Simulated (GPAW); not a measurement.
Two runs on Cu2O (Cuprite).

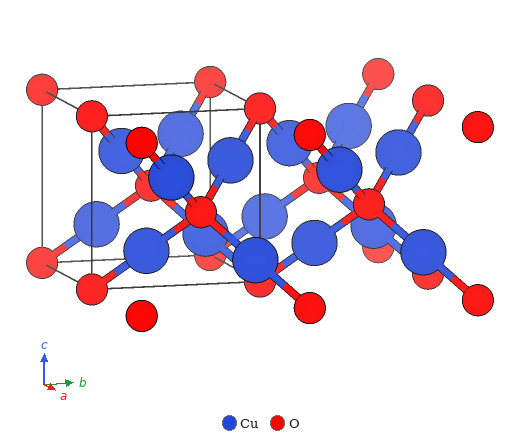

The structure (copper blue, oxygen red). Bonds to atoms that aren't drawn are left out. 2×2×1 cells are drawn. Some periodic images of atoms are drawn too.

The database entry behind the starting cell differs from later determinations by our own check (0.1 to 0.3 % short, probably kX units), so it need not match the best structure at ambient conditions.

```cif
data_structure
_symmetry_space_group_name_H-M 'P 1'
_symmetry_Int_Tables_number 1
_cell_length_a 4.2600
_cell_length_b 4.2600
_cell_length_c 4.2600
_cell_angle_alpha 90.000
_cell_angle_beta 90.000
_cell_angle_gamma 90.000
_cell_volume 77.31
loop_
_atom_site_label
_atom_site_type_symbol
_atom_site_fract_x
_atom_site_fract_y
_atom_site_fract_z
_atom_site_occupancy
Cu1 Cu 0.25000 0.25000 0.25000 1
Cu2 Cu 0.25000 0.75000 0.75000 1
Cu3 Cu 0.75000 0.75000 0.25000 1
Cu4 Cu 0.75000 0.25000 0.75000 1
O5 O 0.00000 0.00000 0.00000 1
O6 O 0.50000 0.50000 0.50000 1
```

The cell and positions come from the Crystallography Open Database and are kept as given unless a step says otherwise.

The first (GPAW, G0W0 on PBE, PAW, 4×4×4 mesh, 322 bands, screening to 150 eV, Godby-Needs plasmon pole) moved the gap on the mesh from 0.54 eV to 1.27 eV.

**Question.** What gap does the second give (GPAW, G0W0 with rALDA vertex on PBE, PAW, 4×4×4 mesh, 149 bands, screening to 90 eV, Godby-Needs plasmon pole)?

1.41 eV, that is +0.14 eV from the first. 

These stock PAW sets were not made for GW.

In the G0W0 with rALDA vertex run levels were corrected at 1 k point alone, so a gap called «on the mesh» is the least over those, and an edge elsewhere would be missed.

Wall times in the study that this comes from, which may hold more runs than are used here (GPAW, PBE, Cu2O, 6 atoms, k-mesh 4×4×4, cutoff 600 eV), all on 4 MPI ranks of AMD EPYC 9R45 (Zen 5), shared host:

| run | bands | screening cutoff | frequencies | wall time |
| --- | --- | --- | --- | --- |
| states at fixed density | 332 | – | – | 20 s |
| GW | 322 | 150 eV | plasmon pole | 10 min |
| GW | 149 | 90 eV | plasmon pole | 1.9 min |

Each time is that of one step. Some steps read the files of earlier runs, which need not all be listed here.

[Paths, hosts, dates, memory and timing lines, banners, echoed tables and standing remarks are left out of the program output.]

[Logs are printed without paths, hosts, clocks, repeated set-up lines and the standing remarks that a program may print on its own settings, such as how far it seeks lower states.]

[Runs of the session that timed out or met a known fault of the program may be left out.]

[Hosts, paths, dates, database ids (printed as entryN), source tags and the programs' standing remarks are cut or masked in the printed files.]
